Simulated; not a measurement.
## Run report: CrB2, geometry relaxation (part 1 of 2)

The run: geometry relaxation of CrB2 (P6/mmm, 3 atoms in the cell). Method and program: DFT LDA, scalar-relativistic, plane waves, PAW, spin-polarised.

The structure derives from an entry of the Crystallography Open Database.

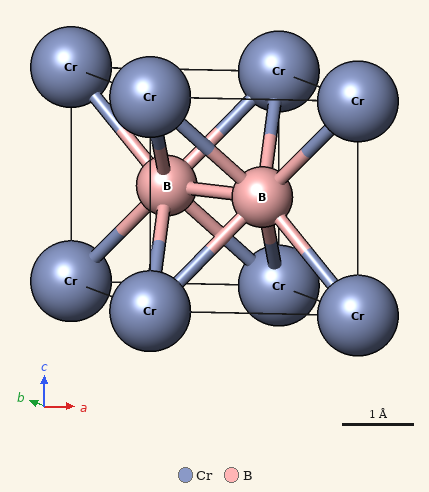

The input geometry (ball-and-stick view of the cell of the calculation, seen slightly off an axis).

**Key numbers**

```csv
quantity,value
outcome,converged
space group (tolerance 0.01 Å),P6/mmm (191)
electrons treated,20
free energy,−3623.7565 eV
Fermi energy,18.252 eV
gap on the k-point mesh,none (metallic)
net moment of the cell,0.00 μB
integrated absolute moment,0.00 μB
pressure,0.01 GPa
final volume,21.45 Å³
largest force (length of the vector) at the end,under 0.001 eV/Å
final cell,"a = 2.946 Å, b = 2.946 Å, c = 2.854 Å, α = 90.00°, β = 90.00°, γ = 120.00°"
hardware,"2 threads of AMD EPYC (Zen 3), 189 GiB of memory available, shared host"
wall time,4.3 min (CPU time 4.9 min)
peak memory,0.47 GiB
```

**Notes**

The program warns: some starting moments were not kept.

**Input file**
```yaml
crystal:
  lattice:
    - [2.97, 0.0, 0.0]
    - [-1.485, 2.5720954492, 0.0]
    - [0.0, 0.0, 3.07]
  atoms:
    - { symbol: Cr, position: [0.0, 0.0, 0.0], spin: 2.0 }
    - { symbol: B, position: [0.3333333333, 0.6666666667, 0.5] }
    - { symbol: B, position: [0.6666666667, 0.3333333333, 0.5] }
basis:
  ecutwfc: 420
  ecutrho_ratio: 4
kpoints:
  mp_grid: { grid: [16, 16, 14] }
hamiltonian:
  xc: lda
scf:
  occupations: { method: gaussian, width: 0.05 }
output:
  forces: true
  stress: true
  eigenvalues: true
  populations: true
magnetization:
  spin_polarized: true
relax:
  f_tol: 0.01
  max_steps: 60
  cell: { stress_tol: 0.04 }
```

Launched with:
```bash
dft run input.yaml --threads 2 --pin off --max-ram 5120MiB --backend cpu --events-out ev --progress --plain --runs-dir out
```

**Log**
```
Engine: dft, x86_64-unknown-linux-gnu
Pseudopotentials: kind: paw
Pseudopotential: Cr, paw, valence charge 14, recommended cutoff 420 eV (normal), Cr.paw
Pseudopotential: B, paw, valence charge 3, recommended cutoff 420 eV (normal), B.paw
Functional definition: SPW92
  exchange = slater_x
  correlation = pw_c
Crystal: 3 atoms, lattice volume = 23.452 Å³
Basis set: ecut = 420 eV, 443 PW (Γ)
Bands: 15, of which v1, the nominal top of the filled ones, is band 10 counted from 1 (9 counted from 0)
Symmetry: 24 space group operations
Space group: P6/mmm (ITA 191), of the structure as read, at distance tolerance 2.9e-5 Å
Magnetic group: BNS 191.233 (UNI 1463), of the structure as read, at distance tolerance 2.9e-5 Å
k-points: 240 of 3584
Non-local potential: Cr, projectors of the file, l = 0: 3, l = 1: 2, l = 2: 3, l = 3: 1
Non-local potential: B, projectors of the file, l = 0: 2, l = 1: 2, l = 2: 1
PAW form: soft (Blöchl's): semilocal exchange-correlation on the pseudo side does not see the compensation charge
PAW frozen core: Cr, regenerated for the run's functional, and the local potential with it (the file was generated under x = pbe(κ = 0.804, μ = 0.2195149727645171), c = pbe(β = 0.06672455060314922))
PAW frozen core: B, regenerated for the run's functional, and the local potential with it (the file was generated under x = pbe(κ = 0.804, μ = 0.2195149727645171), c = pbe(β = 0.06672455060314922))
PAW one-centre angular grid: Cr, 590 points (default); XC on 64 Gauss nodes
PAW one-centre angular grid: B, 110 points (default); XC on 64 Gauss nodes
Initial density: superposition of atomic densities (chi_scale 0.1, normalization cell)
Starting moments: Σ|m| = 2 μB on 1 of 3 sites
Initial wavefunctions: pseudopotential atomic-orbital guess
Functional: x = slater, c = lda
SCF iter   1: F=—  HF=-3628.333995 eV  |F-HF|=—  |Δ(HF+E_count)|=         —  Δρ=1.62e-1 (↑1.62e-1 ↓1.03e-1)  dr2=2.09e1  dr2_m=2.70e-1  M=1.315 μB ∫|m|=1.338 μB  β_m=0.30  ethr=3.10e-3  ⟨swp⟩=3.9  Hψ=31704  notcnv=0
Mixer restart at iter 1: flushing history
preconditioner: auto → none  [metal: Δε(μ)=0.004 eV  Ē_g=10.183 eV  σ=0.050 eV  W_gap=0.04  n_scr=8 (ndim 8)  ℏωp=26.6 eV  f_vac=0.000  D(μ)=1.77/eV (n_scr^D=20)  sad-step TF]
SCF iter   2: F=—  HF=-3624.980915 eV  |F-HF|=—  |Δ(HF+E_count)|=    3.35e0  Δρ=7.00e-2 (↑7.00e-2 ↓5.51e-2)  dr2=5.59e0  dr2_m=4.29e-2  M=1.396 μB ∫|m|=1.427 μB  β_m=0.42  ethr=3.10e-3  ⟨swp⟩=3.0  Hψ=19541  notcnv=0  defer=344
SCF iter   3: F=—  HF=-3623.182564 eV  |F-HF|=—  |Δ(HF+E_count)|=    1.80e0  Δρ=2.72e-2 (↑2.72e-2 ↓1.70e-2)  dr2=1.86e-1  dr2_m=1.47e-2  M=1.412 μB ∫|m|=1.503 μB  β_m=0.50  ethr=3.10e-3  ⟨swp⟩=3.0  Hψ=16630  notcnv=0  defer=328
SCF iter   4: F=—  HF=-3623.506993 eV  |F-HF|=—  |Δ(HF+E_count)|=         —  Δρ=2.60e-2 (↑1.87e-2 ↓2.60e-2)  dr2=1.92e-2  dr2_m=1.03e-1  M=1.084 μB ∫|m|=1.148 μB  β_m=0.50  ethr=9.29e-4  ⟨swp⟩=2.1  Hψ=17492  notcnv=0  defer=302
Mixer restart at iter 4: flushing history
SCF iter   5: F=—  HF=-3623.577444 eV  |F-HF|=—  |Δ(HF+E_count)|=   7.05e-2  Δρ=1.58e-2 (↑1.58e-2 ↓1.53e-2)  dr2=1.09e-3  dr2_m=5.16e-2  M=1.027 μB ∫|m|=1.080 μB  β_m=0.75  ethr=9.61e-5  ⟨swp⟩=2.2  Hψ=13563  notcnv=0  defer=302
SCF iter   6: F=—  HF=-3623.626619 eV  |F-HF|=—  |Δ(HF+E_count)|=   4.92e-2  Δρ=1.76e-2 (↑1.76e-2 ↓1.05e-2)  dr2=1.87e-1  dr2_m=2.97e-3  M=1.034 μB ∫|m|=1.095 μB  β_m=0.75  ethr=5.45e-6  ⟨swp⟩=2.8  Hψ=16532  notcnv=0  defer=315
SCF iter   7: F=—  HF=-3623.602928 eV  |F-HF|=—  |Δ(HF+E_count)|=   2.37e-2  Δρ=5.13e-3 (↑4.93e-3 ↓5.13e-3)  dr2=1.46e-4  dr2_m=5.39e-3  M=0.897 μB ∫|m|=0.937 μB  β_m=0.76  ethr=5.45e-6  ⟨swp⟩=2.8  Hψ=17852  notcnv=0  defer=281
SCF iter   8: F=—  HF=-3623.602749 eV  |F-HF|=—  |Δ(HF+E_count)|=   1.79e-4  Δρ=6.30e-3 (↑6.30e-3 ↓1.63e-3)  dr2=6.29e-3  dr2_m=3.20e-3  M=0.838 μB ∫|m|=0.869 μB  β_m=0.88  ethr=7.30e-7  ⟨swp⟩=2.2  Hψ=15636  notcnv=0  defer=285
SCF iter   9: F=—  HF=-3623.602457 eV  |F-HF|=—  |Δ(HF+E_count)|=   2.91e-4  Δρ=9.62e-4 (↑9.62e-4 ↓4.26e-4)  dr2=4.38e-4  dr2_m=3.18e-5  M=0.838 μB ∫|m|=0.867 μB  β_m=0.75  ethr=7.30e-7  ⟨swp⟩=2.4  Hψ=14046  notcnv=0  defer=279
SCF iter  10: F=—  HF=-3623.602409 eV  |F-HF|=—  |Δ(HF+E_count)|=   4.77e-5  Δρ=3.69e-4 (↑3.69e-4 ↓2.14e-4)  dr2=3.35e-6  dr2_m=1.76e-5  M=0.843 μB ∫|m|=0.874 μB  β_m=0.83  ethr=7.30e-7  ⟨swp⟩=2.0  Hψ=10176  notcnv=0  defer=276
SCF iter  11: F=—  HF=-3623.602403 eV  |F-HF|=—  |Δ(HF+E_count)|=   6.38e-6  Δρ=1.70e-4 (↑1.70e-4 ↓4.12e-5)  dr2=9.19e-6  dr2_m=1.59e-6  M=0.841 μB ∫|m|=0.871 μB  β_m=0.92  ethr=1.67e-8  ⟨swp⟩=2.1  Hψ=11102  notcnv=0  defer=276
SCF iter  12: F=—  HF=-3623.602404 eV  |F-HF|=—  |Δ(HF+E_count)|=   1.06e-6  Δρ=4.70e-5 (↑4.70e-5 ↓3.28e-5)  dr2=6.09e-8  dr2_m=3.20e-7  M=0.841 μB ∫|m|=0.872 μB  β_m=0.83  ethr=1.67e-8  ⟨swp⟩=2.0  Hψ=10173  notcnv=0  defer=276
SCF iter  13: F=—  HF=-3623.602404 eV  |F-HF|=—  |Δ(HF+E_count)|=   6.93e-8  Δρ=3.60e-6 (↑1.32e-6 ↓3.60e-6)  dr2=9.97e-10  dr2_m=1.24e-9  M=0.841 μB ∫|m|=0.871 μB  β_m=0.91  ethr=3.05e-10  ⟨swp⟩=2.0  Hψ=11075  notcnv=0  defer=276
SCF iter  14: F=-3623.602404 eV  HF=-3623.602404 eV  |F-HF|=8.49e-10  |Δ(HF+E_count)|=  7.84e-10  Δρ=1.20e-6 (↑1.14e-6 ↓1.20e-6)  dr2=8.39e-10  dr2_m=2.05e-11  M=0.841 μB ∫|m|=0.871 μB  ethr=4.99e-12  ⟨swp⟩=3.8  Hψ=25370  notcnv=0
SCF 1 converged in 14 iterations: F = -3623.602404 eV  dr2 = 8.39e-10
  greatest PAW one-centre occupation: 1.000 electrons in one spin orbital (limit 2), on the Cr atom at site 0 (counted from 0), in its partial waves of l = 0
relax step   1: F+E_penalty+E_count = -3623.60240395 eV  Δ(F+E_penalty+E_count) = +0.000e0 eV  max|allowed force component| = 7.401e-17 eV/Å  Δτ_max = 0.0000 Å  P = -19.875 GPa  Ω = 23.452 Å³  (14 SCF iters, dr2 threshold 1.00e-7 eV, accepted)
Crystal: 3 atoms, lattice volume = 22.376 Å³
Basis set: ecut = 420 eV, 405 PW (Γ)
Initial density: handed on by an earlier stage of this run
Starting moments: Σ|m| = 2 μB on 1 of 3 sites; this step starts from the density that it was given
Initial wavefunctions: those handed on with the density
iter 1 solved again at ethr=6.47e-4 eV; its pass at ethr=3.10e-3 eV (dr2=1.29e-1 eV) is discarded
SCF iter   1: F=—  HF=-3623.756466 eV  |F-HF|=—  |Δ(HF+E_count)|=         —  Δρ=3.02e-2 (↑3.02e-2 ↓1.19e-2)  dr2=1.30e-1  dr2_m=8.47e-2  M=0.608 μB ∫|m|=0.617 μB  β_m=0.30  ethr=6.47e-4  ⟨swp⟩=1.0  Hψ=44368  notcnv=0
preconditioner: auto → none  [metal: Δε(μ)=0.001 eV  Ē_g=9.243 eV  σ=0.050 eV  W_gap=0.01  n_scr=8 (ndim 8)  ℏωp=27.2 eV  f_vac=0.000  D(μ)=2.75/eV (n_scr^D=28)]
SCF iter   2: F=—  HF=-3623.695780 eV  |F-HF|=—  |Δ(HF+E_count)|=   6.07e-2  Δρ=1.25e-2 (↑1.25e-2 ↓1.19e-2)  dr2=4.94e-3  dr2_m=2.86e-2  M=0.637 μB ∫|m|=0.647 μB  β_m=0.38  ethr=6.47e-4  ⟨swp⟩=3.0  Hψ=13216  notcnv=0
SCF iter   3: F=—  HF=-3623.698800 eV  |F-HF|=—  |Δ(HF+E_count)|=   3.02e-3  Δρ=7.90e-3 (↑7.44e-3 ↓7.90e-3)  dr2=4.56e-4  dr2_m=1.17e-2  M=0.621 μB ∫|m|=0.628 μB  β_m=0.63  ethr=2.47e-5  ⟨swp⟩=2.9  Hψ=16921  notcnv=0  defer=145
SCF iter   4: F=—  HF=-3623.711880 eV  |F-HF|=—  |Δ(HF+E_count)|=   1.31e-2  Δρ=1.74e-3 (↑4.74e-4 ↓1.74e-3)  dr2=8.84e-4  dr2_m=1.67e-4  M=0.590 μB ∫|m|=0.595 μB  β_m=0.71  ethr=2.28e-6  ⟨swp⟩=2.3  Hψ=14340  notcnv=0  defer=227
SCF iter   5: F=—  HF=-3623.713287 eV  |F-HF|=—  |Δ(HF+E_count)|=   1.41e-3  Δρ=3.89e-4 (↑3.02e-4 ↓3.89e-4)  dr2=2.57e-5  dr2_m=1.97e-5  M=0.577 μB ∫|m|=0.581 μB  β_m=0.77  ethr=2.28e-6  ⟨swp⟩=2.1  Hψ=12556  notcnv=0  defer=228
SCF iter   6: F=—  HF=-3623.713340 eV  |F-HF|=—  |Δ(HF+E_count)|=   5.30e-5  Δρ=1.23e-4 (↑1.21e-4 ↓1.23e-4)  dr2=2.04e-6  dr2_m=2.29e-6  M=0.575 μB ∫|m|=0.578 μB  β_m=0.78  ethr=1.29e-7  ⟨swp⟩=2.2  Hψ=11631  notcnv=0  defer=229
SCF iter   7: F=—  HF=-3623.713341 eV  |F-HF|=—  |Δ(HF+E_count)|=   1.01e-6  Δρ=3.68e-5 (↑3.68e-5 ↓3.25e-5)  dr2=1.67e-8  dr2_m=2.37e-7  M=0.576 μB ∫|m|=0.579 μB  β_m=0.82  ethr=1.02e-8  ⟨swp⟩=2.1  Hψ=11448  notcnv=0  defer=229
SCF iter   8: F=—  HF=-3623.713341 eV  |F-HF|=—  |Δ(HF+E_count)|=   1.34e-7  Δρ=2.13e-5 (↑2.13e-5 ↓5.21e-6)  dr2=1.30e-7  dr2_m=2.44e-8  M=0.576 μB ∫|m|=0.580 μB  β_m=0.91  ethr=8.33e-11  ⟨swp⟩=2.3  Hψ=12309  notcnv=0  defer=229
SCF iter   9: F=—  HF=-3623.713341 eV  |F-HF|=—  |Δ(HF+E_count)|=   2.95e-7  Δρ=2.18e-5 (↑2.18e-5 ↓1.46e-5)  dr2=3.65e-7  dr2_m=3.69e-9  M=0.576 μB ∫|m|=0.580 μB  β_m=0.95  ethr=8.33e-11  ⟨swp⟩=2.3  Hψ=12334  notcnv=0  defer=229
SCF iter  10: F=-3623.713341 eV  HF=-3623.713341 eV  |F-HF|=4.65e-10  |Δ(HF+E_count)|=   5.68e-8  Δρ=1.30e-6 (↑1.30e-6 ↓2.86e-7)  dr2=5.32e-10  dr2_m=7.86e-11  M=0.576 μB ∫|m|=0.580 μB  ethr=8.33e-11  ⟨swp⟩=2.8  Hψ=24327  notcnv=0
SCF 2 converged in 10 iterations: F = -3623.713341 eV  dr2 = 5.32e-10
[... from here on the iterations of each SCF are left out, up to the last one ...]
relax step   2: F+E_penalty+E_count = -3623.71334087 eV  Δ(F+E_penalty+E_count) = -1.109e-1 eV  max|allowed force component| = 8.635e-17 eV/Å  Δτ_max = 0.0000 Å  P = -9.492 GPa  Ω = 22.376 Å³  energy of the carried Pulay correction = +2.009e-3 eV  (10 SCF iters, dr2 threshold 3.00e-7 eV, accepted)
Crystal: 3 atoms, lattice volume = 21.312 Å³
preconditioner: auto → none  [metal: Δε(μ)=0.001 eV  Ē_g=9.618 eV  σ=0.050 eV  W_gap=0.01  n_scr=8 (ndim 8)  ℏωp=27.9 eV  f_vac=0.000  D(μ)=2.45/eV (n_scr^D=28)]
WARN: the starting moments were not kept: the SCF closed with an absolute magnetisation of 3.3e-5 μB, where they sum to 2 μB in size (1 site). That is at most 0.1 of that sum. Measured as dr2_m measures the in/out step, that magnetisation stands 1.1e-9 eV from none, at or under the dr2_threshold of 3.0e-7 eV: it is no larger than a step whose dr2_m would equal this threshold. The system may hold no moment; this SCF shows only that its start led to no more than that. This SCF took its magnetisation from the state that an earlier stage of the run handed on, and the starting moments (crystal.atoms[].spin, magnetization.per_species, magnetization.initial_magnetization, or on a non-collinear deck that types none of these the spinor_matrix: blocks that start its atoms; where the total moment is fixed, keep their sum and leave initial_magnetization as it is) reach it only through that state. Under a hybrid functional, moments that its semilocal warm-up loses can be held through it (magnetization.spin_locking: {lock_spins: true, release_at_the_exchange_loop: true}, refused in a deck that types no crystal.atoms[].spin or magnetization.per_species, and beside md: or magnetic_configurations:, beside output.atomic_orbital_hamiltonian at one k-point under exchange of full range, and beside output.current_voltage). To try another start, change the starting moments or, where the run itself opened from a saved state (the deck's checkpoint.read, a session's seed or a resume), run it without that state.
SCF 3 converged in 11 iterations: F = -3623.755152 eV  dr2 = 3.77e-9
relax step   3: F+E_penalty+E_count = -3623.75515246 eV  Δ(F+E_penalty+E_count) = -4.181e-2 eV  max|allowed force component| = 1.480e-16 eV/Å  Δτ_max = 0.0000 Å  P = +3.045 GPa  Ω = 21.312 Å³  energy of the carried Pulay correction = +4.050e-3 eV  (11 SCF iters, dr2 threshold 3.00e-7 eV, accepted)
Crystal: 3 atoms, lattice volume = 21.420 Å³
preconditioner: auto → none  [metal: Δε(μ)=0.001 eV  Ē_g=9.475 eV  σ=0.050 eV  W_gap=0.02  n_scr=2 (ndim 8)  ℏωp=27.8 eV  f_vac=0.000  D(μ)=2.11/eV (n_scr^D=20)]
the starting moments were not kept: the SCF closed with an absolute magnetisation of 1.6e-5 μB, where they sum to 2 μB in size (1 site). That is at most 0.1 of that sum. Measured as dr2_m measures the in/out step, that magnetisation stands 3.0e-10 eV from none, at or under the dr2_threshold of 3.0e-7 eV: it is no larger than a step whose dr2_m would equal this threshold.
SCF 4 converged in 10 iterations: F = -3623.757481 eV  dr2 = 1.59e-7
relax step   4: F+E_penalty+E_count = -3623.75748063 eV  Δ(F+E_penalty+E_count) = -2.328e-3 eV  max|allowed force component| = 5.181e-16 eV/Å  Δτ_max = 0.0000 Å  P = +1.123 GPa  Ω = 21.420 Å³  energy of the carried Pulay correction = +3.809e-3 eV  (10 SCF iters, dr2 threshold 3.00e-7 eV, accepted)
Crystal: 3 atoms, lattice volume = 21.453 Å³
preconditioner: auto → none  [metal: Δε(μ)=0.004 eV  Ē_g=9.464 eV  σ=0.050 eV  W_gap=0.04  n_scr=2 (ndim 8)  ℏωp=27.8 eV  f_vac=0.000  D(μ)=2.15/eV (n_scr^D=20)]
the starting moments were not kept: the SCF closed with an absolute magnetisation of 4.1e-5 μB, where they sum to 2 μB in size (1 site). That is at most 0.1 of that sum. Measured as dr2_m measures the in/out step, that magnetisation stands 1.8e-9 eV from none, at or under the dr2_threshold of 3.0e-7 eV: it is no larger than a step whose dr2_m would equal this threshold.
SCF 5 converged in 8 iterations: F = -3623.758578 eV  dr2 = 5.85e-8
relax step   5: F+E_penalty+E_count = -3623.75857842 eV  Δ(F+E_penalty+E_count) = -1.098e-3 eV  max|allowed force component| = 1.789e-16 eV/Å  Δτ_max = 0.0000 Å  P = +0.094 GPa  Ω = 21.453 Å³  energy of the carried Pulay correction = +3.700e-3 eV  (8 SCF iters, dr2 threshold 3.00e-7 eV, accepted)
Crystal: 3 atoms, lattice volume = 21.461 Å³
preconditioner: auto → none  [metal: Δε(μ)=0.004 eV  Ē_g=9.462 eV  σ=0.050 eV  W_gap=0.04  n_scr=2 (ndim 8)  ℏωp=27.8 eV  f_vac=0.000  D(μ)=2.16/eV (n_scr^D=20)]
the starting moments were not kept: the SCF closed with an absolute magnetisation of 1.4e-5 μB, where they sum to 2 μB in size (1 site). That is at most 0.1 of that sum. Measured as dr2_m measures the in/out step, that magnetisation stands 2.1e-10 eV from none, at or under the dr2_threshold of 1.0e-7 eV: it is no larger than a step whose dr2_m would equal this threshold.
SCF 6 converged in 8 iterations: F = -3623.758571 eV  dr2 = 4.78e-8
relax step   6: F+E_penalty+E_count = -3623.75857139 eV  Δ(F+E_penalty+E_count) = +7.037e-6 eV  max|allowed force component| = 1.264e-16 eV/Å  Δτ_max = 0.0000 Å  P = -0.002 GPa  Ω = 21.461 Å³  energy of the carried Pulay correction = +3.685e-3 eV  (8 SCF iters, dr2 threshold 1.00e-7 eV, accepted)
Initial wavefunctions: pseudopotential atomic-orbital guess (no wavefunctions were taken with the density)
preconditioner: auto → none  [metal: Δε(μ)=0.005 eV  Ē_g=9.462 eV  σ=0.050 eV  W_gap=0.06  n_scr=2 (ndim 8)  ℏωp=27.8 eV  f_vac=0.000  D(μ)=2.16/eV (n_scr^D=20)]
the starting moments were not kept: the SCF closed with an absolute magnetisation of 1.7e-6 μB, where they sum to 2 μB in size (1 site). That is at most 0.1 of that sum. Measured as dr2_m measures the in/out step, that magnetisation stands 3.2e-12 eV from none, at or under the dr2_threshold of 1.9e-11 eV: it is no larger than a step whose dr2_m would equal this threshold.
SCF 7 converged in 9 iterations: F = -3623.756463 eV  dr2 = 3.85e-12
```
